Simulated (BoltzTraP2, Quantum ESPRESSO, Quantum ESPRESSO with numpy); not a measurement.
# What limits the mobility in MgS, part 2 of 2

Estimate the carrier mobilities of MgS from masses, dielectric constants, phonons and deformation potentials. The cell was relaxed beforehand at this level; its volume lies 0.9 % under that of the starting entry.

Quantum ESPRESSO 7.5; DFT PBEsol, scalar-relativistic, plane waves, GBRV ultrasoft pseudopotentials.

So far, mean eps_0 (ions relaxed, fixed cell): step 6 (dynmat.x) 6.78.

## (8) Polaron and mobility models (continued)

Parabolic valleys; elastic rates added, polar scattering with in-scattering (Rode's ladder). Holes at 300 K, model:

| n = N_ionised (cm^-3) | mobility (cm²/Vs) | \|S\| (uV/K) | conductivity (S/cm) | power factor (uW/cm K²) |
| --- | --- | --- | --- | --- |
| 1.00e15 | 9.31 | 1271 | 0.00149 | 0.00241 |
| 1.00e16 | 9.27 | 1073 | 0.0148 | 0.0171 |
| 1.00e17 | 9 | 877 | 0.144 | 0.111 |
| 1.00e18 | 7.97 | 686 | 1.28 | 0.602 |
| 1.00e19 | 6.11 | 501 | 9.79 | 2.46 |
| 1.00e20 | 5.42 | 301 | 86.9 | 7.89 |

Isotropic Froehlich model, one effective LO mode; binding, v, w, mass and radius near 0 K, while the mobility takes v and w at 300 K. Polarons, by row:

| carrier | Froehlich alpha | alpha hw (meV) | Feynman binding energy (meV) | v | w | model mass v²/w² (band masses) | radius (Å) | Hellwarth mobility at 300 K (cm²/Vs) |
| --- | --- | --- | --- | --- | --- | --- | --- | --- |
| electron | 0.725 | 37.9 | 38.4 | 3.03 | 2.85 | 1.12 | 51.1 | 198 |
| hole | 2.47 | 129 | 135 | 3.28 | 2.59 | 1.6 | 7.82 | 6.62 |

300 K, model. Mobility against carriers; values in cm²/Vs:

| carriers (cm^-3) | electron, mobility | hole, mobility |
| --- | --- | --- |
| 1.0e15 | 372 | 9.31 |
| 1.0e16 | 352 | 9.27 |
| 1.0e17 | 280 | 9 |
| 1.0e18 | 176 | 7.97 |
| 1.0e19 | 121 | 6.11 |
| 1.0e20 | 99.3 | 5.42 |

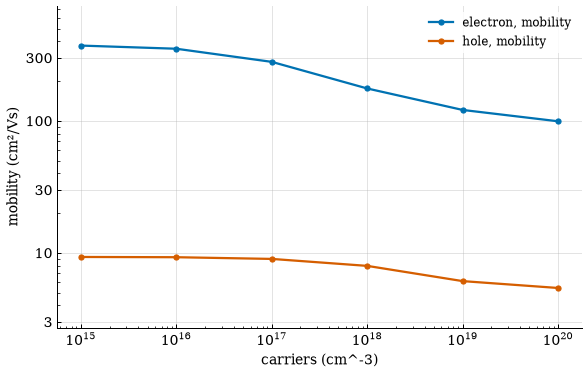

Mobility against carriers.

Models at n = N_ionised = 1e16 cm^-3; no intervalley or optical deformation scattering. The electron mobility by temperature; values in cm²/Vs:

| temperature (K) | Hellwarth polaron | acoustic | polar optical | impurity | total |
| --- | --- | --- | --- | --- | --- |
| 100 | 5080 | 2.6e5 | 31000 | 6740 | 4610 |
| 150 | 945 | 1.4e5 | 3860 | 10500 | 2240 |
| 200 | 426 | 91500 | 1260 | 14500 | 1010 |
| 300 | 198 | 49800 | 379 | 23400 | 352 |
| 400 | 135 | 32400 | 205 | 33200 | 198 |
| 500 | 107 | 23200 | 143 | 43700 | 140 |
| 700 | 80.9 | 14000 | 97.5 | 66600 | 96.1 |

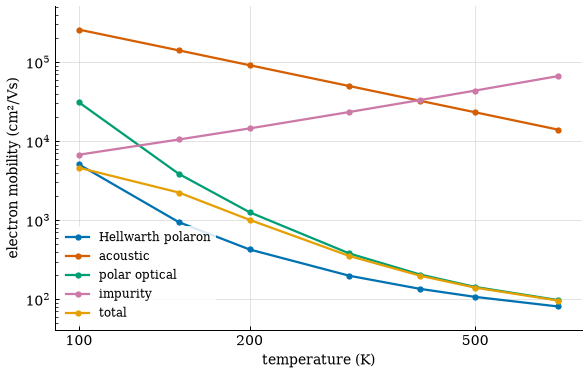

Electron mobility, plotted against temperature.

Models at n = N_ionised = 1e16 cm^-3; no intervalley or optical deformation scattering. The hole mobility by temperature; values in cm²/Vs:

| temperature (K) | Hellwarth polaron | acoustic | polar optical | impurity | total |
| --- | --- | --- | --- | --- | --- |
| 100 | 170 | 102 | 1570 | 2550 | 81.8 |
| 150 | 31.4 | 55.7 | 196 | 4200 | 39.1 |
| 200 | 14.1 | 36.1 | 63.9 | 6020 | 21.2 |
| 300 | 6.62 | 19.7 | 19.2 | 10100 | 9.27 |
| 400 | 4.64 | 12.8 | 10.4 | 14600 | 5.58 |
| 500 | 3.77 | 9.14 | 7.25 | 19500 | 3.96 |
| 700 | 2.97 | 5.52 | 4.93 | 30300 | 2.52 |

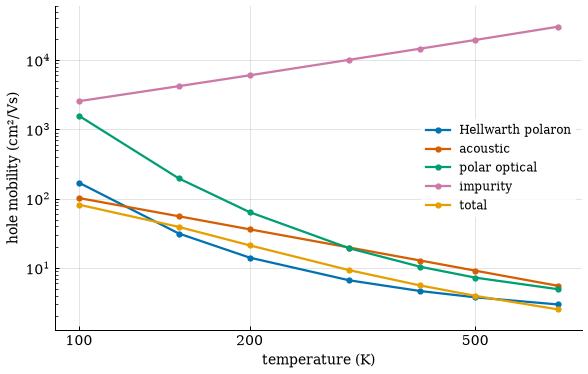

Hole mobility, plotted against temperature.

Formulas: α = (e²/4πε₀ħ)(1/ε∞ − 1/ε₀)√(m/2ħω) with the density-of-states mass of one valley; Feynman's variational v and w at temperature (Ōsaka), with Hellwarth's mobility on the conductivity mass; acoustic rate ∝ D² kT g(E)/C; Brooks–Herring impurities; elastic rates added at each energy, and the polar term solved with its in-scattering on Rode's ladder of energies E ± ħω; hydrogenic level 13.6 eV · m/ε₀² on the conductivity mass. The relaxation-time rows were computed again from the same inputs, since a first pass had left out the in-scattering and read low.

The models took:

| Quantity | Value |
| --- | --- |
| masses from | DFT PBEsol, scalar-relativistic, plane waves, GBRV ultrasoft pseudopotentials  |
| coupling from | DFT PBEsol, scalar-relativistic, plane waves, GBRV ultrasoft pseudopotentials  |
| ε∞ | 4.21  |
| ε static | 6.777  |
| LO energy | 52.33 meV, effective (Hellwarth-Biaggio B) |
| longitudinal modulus | 85.4 GPa |
| potential reference | deepest semicore band  |
| electron DOS mass | 0.25 m_e, one valley and band |
| electron conductivity mass | 0.25 m_e |
| electron valleys or bands | 1  |
| electron deformation potential | 1.83 eV (0.5 at least) |
| hole DOS mass | 2.91 m_e, one valley and band |
| hole conductivity mass | 1.45 m_e |
| hole valleys or bands | 3  |
| hole deformation potential | 6.07 eV (0.5 at least) |

## (9) What came out

| Item | Value |
| --- | --- |
| electron polaron | α = 0.725, binding 38.4 meV, Hellwarth mobility (polar modes) 198 cm²/Vs at 300 K |
| hole polaron | α = 2.47, binding 135 meV, Hellwarth mobility (polar modes) 6.62 cm²/Vs at 300 K |
| electron mobility, model, 300 K, 1e17 cm⁻³ | 280 cm²/Vs |
| hole mobility, model, 300 K, 1e17 cm⁻³ | 9 cm²/Vs |
| electron hydrogenic level | 73.9 meV, effective-mass donor or acceptor, conductivity mass and static constant |
| electron bohr radius | 14.4 Å |
| Fröhlich estimate of the gap shift | -166.9 meV, zero-point, weak-coupling estimate |

What this shows: The relaxation-time mobilities include in-scattering, computed again from the inputs after a first pass without it. The electron couples weakly to the polar modes (α under 1), and a band picture holds. The hole couples with intermediate strength, and forms a large polaron of raised mass. The continuum model cannot tell whether a carrier traps itself on a few atoms, as holes do in many halides and oxides. Two models stand side by side: the polaron model dresses the carrier and counts polar modes alone, while the relaxation-time model keeps the bare mass and adds acoustic and impurity scattering, so their mobilities need not agree. Hellwarth's formula also reads low where kT is well under the phonon energy, by about 3kT/2ħω. For electrons at 300 K and 1e16 cm⁻³ the polar optical scattering limits the model's mobility. For holes at 300 K and 1e16 cm⁻³ the polar optical scattering limits the model's mobility. These are closed-form models on parabolic, isotropic bands, good for trends. They leave out intervalley, optical deformation and piezoelectric scattering, so where polar coupling is weak the mobilities can be several times too high, for holes up to ten times. Semilocal functionals usually give gaps that are too small, and light masses that are too light along with them. Without spin–orbit coupling the valence top is threefold; the coupling would split off one band and change the heavy-hole masses.

Wall times in the study that this comes from, which may hold more runs than are used here (PBEsol, MgS, 2 atoms, cutoff 45 Ry), on shared hosts:

| program | run | k-mesh | hardware | runs | wall time |
| --- | --- | --- | --- | --- | --- |
| Quantum ESPRESSO's pw.x | SCF | 6×6×6 | 4 MPI ranks of Arm Neoverse V2 | 1 | 3.2 s |
| Quantum ESPRESSO's pw.x | bands at fixed density | – | 4 MPI ranks of Arm Neoverse V2 | 1 | 15 s |
| Quantum ESPRESSO's ph.x | phonons by linear response | 6×6×6 | 4 MPI ranks of Arm Neoverse V2 | 1 | 39 s |
| Quantum ESPRESSO's dynmat.x | zone-centre modes, IR and Raman | 6×6×6 | 1 thread of Arm Neoverse V2 | 2 | 0.47 s each |

Each time is that of one step. Some steps read the files of earlier runs, which need not all be listed here.

[Hosts, paths, dates, database ids (printed as entryN), source tags and the programs' standing remarks are cut or masked in the printed files.]
